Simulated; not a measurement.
**Run report: Rh, single-point calculation**

The run: single-point calculation of Rh (1 atom in the cell). Method and program: DFT r2SCAN, scalar-relativistic, plane waves, PAW, no spin polarisation.

The structure derives from an entry of the Crystallography Open Database. Figures and captions count atoms from 1; the log counts them from 0 in places.

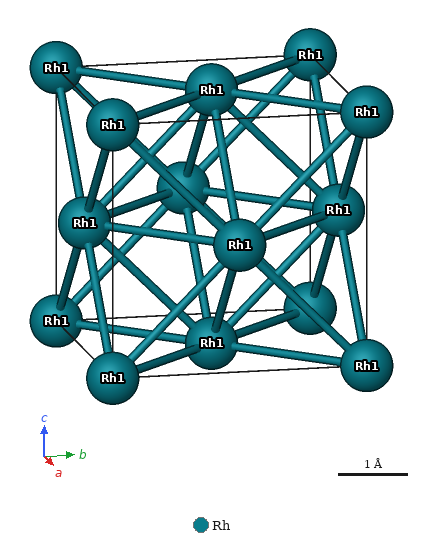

Fig. 1: The input geometry (ball-and-stick view of the cell 4 times as large as that of the calculation, set on its symmetry axes, seen slightly off an axis; atoms are numbered from 1 in the order of the input). Near neighbours in the crystal (not all of them lie inside the picture): Rh has 12 Rh at 2.67 Å.

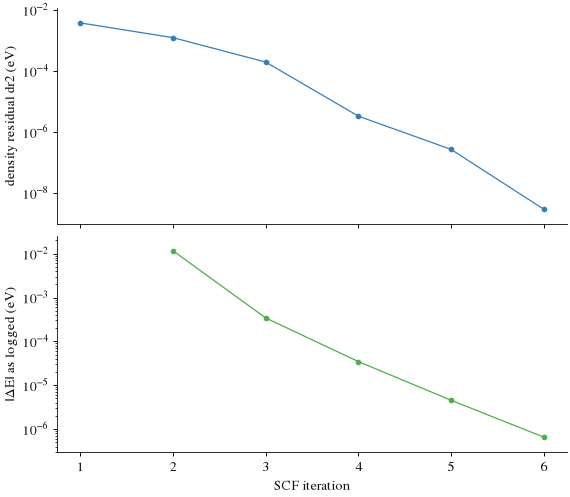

Fig. 2: Convergence of the self-consistent field: density residual dr2 and size of the energy change against the SCF iteration. The residual falls at every step.

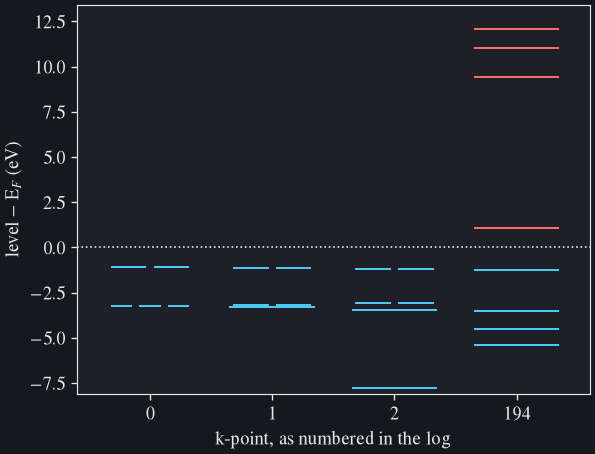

Fig. 3: Kohn–Sham levels near the Fermi level (dotted) at the few k-points that the log prints; levels within 0.02 eV of each other stand side by side. The system is metallic on the full mesh.

The input and output of the run follow.

## The input
```yaml
crystal:
  lattice:
    - [0.0, 1.8899900492, 1.8899900492]
    - [1.8899900492, 0.0, 1.8899900492]
    - [1.8899900492, 1.8899900492, 0.0]
  atoms:
    - { symbol: Rh, position: [0.0, 0.0, 0.0] }
basis:
  ecutwfc: 500
kpoints:
  mp_grid: { grid: [18, 18, 18] }
  band_path:
    path:
      - [0.0, 0.0, 0.0]
      - [0.5, 0.0, 0.5]
      - [0.625, 0.25, 0.625]
      - [0.375, 0.375, 0.75]
      - [0.5, 0.5, 0.5]
      - [0.5, 0.25, 0.75]
    npoints: 1
hamiltonian:
  xc: r2scan
scf:
  occupations: { method: gaussian, width: 0.1 }
  n_extra_bands: 4
output:
  forces: true
  stress: true
  eigenvalues: true
```

Run as:
```bash
dft run input.yaml --threads 1 --pin off --max-ram 2560MiB --backend cpu --events-out ev --progress --plain --runs-dir out
```

## What the program printed
```
scf.n_extra_bands = 4 over 9 filled bands (N_el = 17.0): the run solves 13 bands
Engine: dft, x86_64-unknown-linux-gnu
Pseudopotentials: kind: paw
Pseudopotential: Rh, paw, valence charge 17, recommended cutoff 500 eV (meta_gga), Rh.paw
Functional definition: r2SCAN
  parameter k0 = 0.174
  parameter k1 = 0.065
  parameter a1 = 4.9479
  exchange = r2scan_x(k0 = k0, k1 = k1, a1 = a1)
  correlation = r2scan_c
Crystal: 1 atoms, lattice volume = 13.502 Å³
Basis set: ecut = 500 eV, 331 PW (Γ), exchange–correlation on 80×80×80 points (64 copies of the dense FFT grid, shifted against one another)
Bands: 13, of which v1, the nominal top of the filled ones, is band 9 counted from 1 (8 counted from 0)
Symmetry: 48 space group operations
Space group: Fm-3m (ITA 225), of the structure as read, at distance tolerance 2.4e-5 Å
k-points: 195 of 5832
Non-local potential: Rh, projectors of the file, l = 0: 3, l = 1: 2, l = 2: 2, l = 3: 1
PAW form: soft (Blöchl's): semilocal exchange-correlation on the pseudo side does not see the compensation charge
PAW frozen core: Rh, regenerated for the run's functional (the file was generated under x = pbe(κ = 0.804, μ = 0.2195149727645171), c = pbe(β = 0.06672455060314922))
PAW one-centre angular grid: Rh, 590 points (default); XC on 160 Gauss nodes
Initial density: superposition of atomic densities (neutral atoms: chi_scale 0, normalization atom), corrected by the library's trained network
Initial wavefunctions: pseudopotential atomic-orbital guess
Functional: x = r2scan, c = r2scan; τ floored in thin density (d = 2e-4 eV/Å³)
SCF iter   1: F=—  HF=-6415.260821 eV  |F-HF|=—  |Δ(HF+E_count)|=         —  Δρ=1.02e-2  dr2=3.74e-3  dr2_τ=1.04e-2  ethr=1.77e-3  ⟨swp⟩=5.2  Hψ=14404  notcnv=0
preconditioner: auto → none  [metal: Δε(μ)=0.017 eV  Ē_g=14.865 eV  σ=0.100 eV  W_gap=0.10  n_scr=0 (ndim 8)  ℏωp=30.3 eV  f_vac=0.000  D(μ)=1.32/eV (n_scr^D=14)]
SCF iter   2: F=—  HF=-6415.272407 eV  |F-HF|=—  |Δ(HF+E_count)|=   1.16e-2  Δρ=5.46e-3  dr2=1.23e-3  dr2_τ=1.78e-4  ethr=2.20e-5  ⟨swp⟩=2.1  Hψ=5769  notcnv=0  defer=61
SCF iter   3: F=—  HF=-6415.272749 eV  |F-HF|=—  |Δ(HF+E_count)|=   3.42e-4  Δρ=1.21e-3  dr2=1.95e-4  dr2_τ=1.87e-5  ethr=7.24e-6  ⟨swp⟩=2.3  Hψ=3605  notcnv=0  defer=61
SCF iter   4: F=—  HF=-6415.272715 eV  |F-HF|=—  |Δ(HF+E_count)|=   3.46e-5  Δρ=2.78e-4  dr2=3.30e-6  dr2_τ=3.11e-6  ethr=1.15e-6  ⟨swp⟩=2.4  Hψ=3639  notcnv=0  defer=61
SCF iter   5: F=—  HF=-6415.272719 eV  |F-HF|=—  |Δ(HF+E_count)|=   4.55e-6  Δρ=8.10e-5  dr2=2.69e-7  dr2_τ=7.62e-8  ethr=1.94e-8  ⟨swp⟩=2.8  Hψ=4260  notcnv=0  defer=61
SCF iter   6: F=-6415.272720 eV  HF=-6415.272720 eV  |F-HF|=8.09e-10  |Δ(HF+E_count)|=   6.56e-7  Δρ=1.03e-5  dr2=2.96e-9  dr2_τ=5.83e-9  ethr=5.88e-10  ⟨swp⟩=6.1  Hψ=12194  notcnv=0
SCF 1 converged in 6 iterations: F = -6415.272720 eV  dr2 = 2.96e-9
  greatest PAW one-centre occupation: 1.000 electrons in one spin orbital (limit 2), on the Rh atom at site 0 (counted from 0), in its partial waves of l = 0
NSCF: frozen V_eff on 6 k-points
SCF converged after 6 iterations
Free energy (F): -6415.272720 eV
Harris-Foulkes:  -6415.272720 eV  (|F-HF|=8.09e-10)
Internal energy: -6415.266104 eV  (E = F + TS)
E sigma→0 (E₀):  -6415.269412 eV
Entropy (-TS):   -0.006616 eV (-6.616 meV/atom)
Fermi energy:    22.734524 eV
--- Per-component energies (eV) ---
  E_band       = -94.838338
  E_kinetic    = 573.775879
  E_local      = -1541.806683  (includes V_loc(G=0)·N_el)
  E_nonlocal   = 355.299845
  E_hartree    = 542.927363
  E_xc         = -217.075061
  E_vxc        = -314.522776  (∫ρ·V_xc dr)
  E_paw        = -3604.209568  (= ΣΔE_a)
  E_vpaw       = -274.710258  (= ΣTr[D̂ρ^β])
  E_aug_tail   = 0.000640  (compensation charges beyond the density's cutoff)
  E_vtau       = 21.270780  (kinetic-family band-sum trace: ∫τ·v_τ [+ j·A + Jᵃ·Aᵃ] dr)
  E_ewald      = -2523.808560
  E_core_change = -0.369959  (= ΣΔE_core)
  E_smearing   = -0.006616  (= −TS)
  E_closure    = 0.000000  (closes the sum)
  Σ components = -6415.272720   (vs F -6415.272720, Δ=0.00e0)
--- Forces (eV/Å), atoms counted from 1 ---
  atom   1  Rh    -0.00000000     0.00000000     0.00000000
  max |Σ_I F_I| component: 4.11e-32 eV/Å
--- Stress (GPa, compression-positive) ---
        4.633014       0.000000      -0.000000
       -0.000000       4.633014      -0.000000
       -0.000000      -0.000000       4.633014
  P = ⅓ Tr σ = 4.6330 GPa (46.330 kbar)
--- Band table (eV; the first three rows and the last of 195) ---
  k-point 0: bands = ["-58.4777", "-25.0888", "-25.0888", "-25.0888", "14.4437", "19.4673", "19.4673", "19.4673", "21.6231", "21.6231", "39.1865", "44.9212", "44.9212"]
  k-point 1: bands = ["-58.4737", "-25.1146", "-25.0923", "-25.0923", "14.5760", "19.4078", "19.5196", "19.5196", "21.5939", "21.5939", "39.3782", "44.2519", "45.1133"]
  k-point 2: bands = ["-58.4622", "-25.1885", "-25.1022", "-25.1022", "14.9545", "19.2601", "19.6555", "19.6555", "21.5319", "21.5319", "39.8937", "42.8205", "45.6727"]
  k-point 194: bands = ["-58.3007", "-25.6724", "-25.5899", "-25.3994", "17.3290", "18.2291", "19.2154", "21.4827", "23.8080", "32.1801", "33.7487", "34.8010", "36.1899"]
```

## Key numbers

```json
{"quantity": "outcome", "value": "converged"}
{"quantity": "space group (tolerance 0.01 Å)", "value": "Fm-3m (225)"}
{"quantity": "electrons treated", "value": "17"}
{"quantity": "free energy", "value": "−6415.2727 eV"}
{"quantity": "Fermi energy", "value": "22.735 eV"}
{"quantity": "gap on the k-point mesh", "value": "none (metallic)"}
{"quantity": "pressure", "value": "4.63 GPa"}
{"quantity": "largest force (length of the vector)", "value": "under 0.001 eV/Å"}
{"quantity": "hardware", "value": "1 thread of AMD EPYC (Zen 5), 24 GiB of memory available, shared host"}
{"quantity": "wall time", "value": "1.6 s"}
{"quantity": "peak memory", "value": "0.41 GiB"}
```
